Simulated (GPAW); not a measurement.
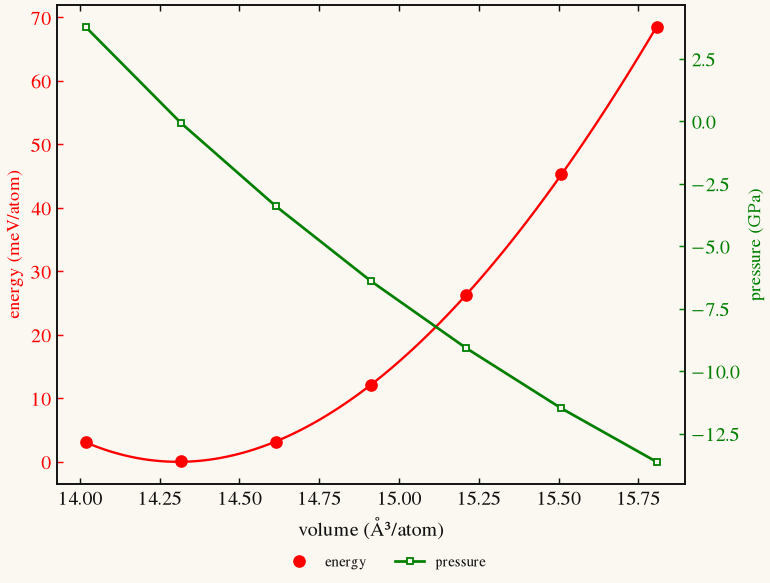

**Figure.** Energy and pressure against volume for ZrPbO₃, space group Pm-3m (No. 221).

A third-order Birch–Murnaghan fit gives V0 = 14.31 Å³/atom, B0 = 162 GPa and B′ = 3.5. The energy is 3.05 meV/atom at volume 14.02 Å³/atom and 68.47 meV/atom at 15.81 Å³/atom; the lowest computed point is at volume 14.32 Å³/atom (0.10 meV/atom), in a single well. The pressure falls from 3.78 GPa at volume 14.02 Å³/atom to −13.63 GPa at 15.81 Å³/atom, and changes sign near 14.31 Å³/atom.

How it was computed, with GPAW 26.7.0: PAW DFT in plane waves, on a grid or in atomic orbitals, no spin polarisation; energies at scaled volumes of the given cell, shape and fractions fixed, counted from the fit's minimum, third-order Birch-Murnaghan fit. Level: r2SCAN.

k mesh 6×6×6; occupations Fermi–Dirac; smearing width 0.05 eV; potentials GPAW PAW data sets (gpaw data 1.2.1); wave cutoff 800 eV; program settings basis pw.

Cell as given: a = 4.209 Å, b = 4.209 Å, c = 4.209 Å, α = 90.00°, β = 90.00°, γ = 90.00°; 5 atoms.

Caveats: the fit and the printed pressures don't fully agree, or the minimum lies near the end of the range; spin-orbit coupling left out, heavy elements.

Run time: the r2SCAN equation of state behind this (5 atoms in its input) took 8.8 min (wall time) on one thread of AMD EPYC 9R45 (Zen 5). The host was shared with other jobs, which can slow a run.
